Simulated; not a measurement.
# Rb_Mg in MgSc₂S₄: formation energy and charge states

Rb on a Mg site (Rb_Mg) in MgSc₂S₄ (Fd3̄m), in a supercell of 56 atoms. The total energies were computed with PBEsol. Formation energies are given with chemical potentials of the pure elements. For Mg that is the Mg-rich limit. Other conditions shift all charge states alike, by an amount that depends on the compounds of Rb too. The solid line is the lowest formation energy, dotted lines continue each charge state, and the slope is the charge.

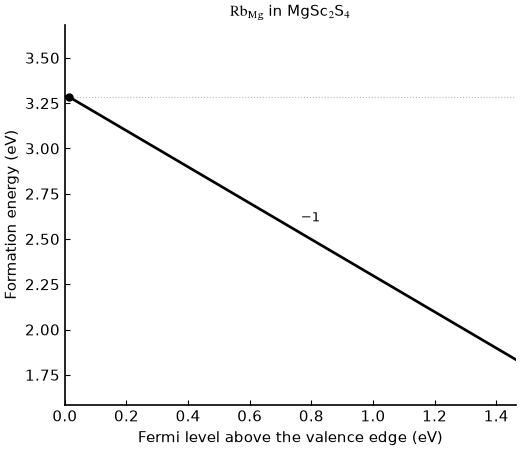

As the Fermi level rises through the gap, the lowest state goes 0 → −1. The transition level is ε(0/−1) = 0.01 eV above the valence edge. ε(0/−1) lies so close to a band edge that a cell of 56 atoms can't tell it from a shallow level.

Charge states from 0 to −1 were run. The corrections for finite cell size reach 0.06 eV. The gap of 1.46 eV is that of PBEsol, which is as a rule too small; with a hybrid functional levels can move by several tenths of an eV too. Rb is taken from the pure element. If one of its compounds is more stable under these conditions, the defect costs more, by the same amount in every charge state. Whether MgSc₂S₄ takes this structure at room conditions isn't tested here.

Measured cost of this study's runs, whether or not they are used above, all on 4 threads of Intel Xeon 6975P-C (Granite Rapids), shared host:

| run | level | formula | atoms | charge | k-mesh | cutoff | runs | wall time |
| --- | --- | --- | --- | --- | --- | --- | --- | --- |
| relaxation of atoms | PBEsol | RbMg7Sc16S32 | 56 | -1 | 1×1×1 | 420 eV | 1 | 68 s |
| relaxation of atoms | PBEsol, spin-polarised | RbMg7Sc16S32 | 56 | 0 | 1×1×1 | 420 eV | 1 | 2.8 min |
| relaxation of atoms | PBEsol | MgSc2S4 | 56 | 0 | 1×1×1 | 420 eV | 1 | 15 s |
| SCF and bands | PBEsol | MgSc2S4 | 14 | 0 | 5×5×5 | 420 eV | 2 | 10 s each |
| SCF, from a saved state | PBEsol | RbMg7Sc16S32 | 56 | -1 | 2×2×2 | 420 eV | 1 | 72 s |
| SCF, from a saved state | PBEsol, spin-polarised | RbMg7Sc16S32 | 56 | 0 | 2×2×2 | 420 eV | 1 | 3.1 min |
| SCF and fields at the nuclei, from a saved state | PBEsol, spin-polarised | RbMg7Sc16S32 | 56 | 0 | 2×2×2 | 420 eV | 1 | 2.6 min |
| SCF | PBEsol | MgSc2S4 | 56 | 0 | 2×2×2 | 420 eV | 1 | 11 s |
| place-levels (post-processing) | PBEsol | RbMg7Sc16S32 | 56 | 0 | – | – | 1 | 0.19 s |

Each time is that of one step. Some steps read the files of earlier runs, which need not all be listed here.
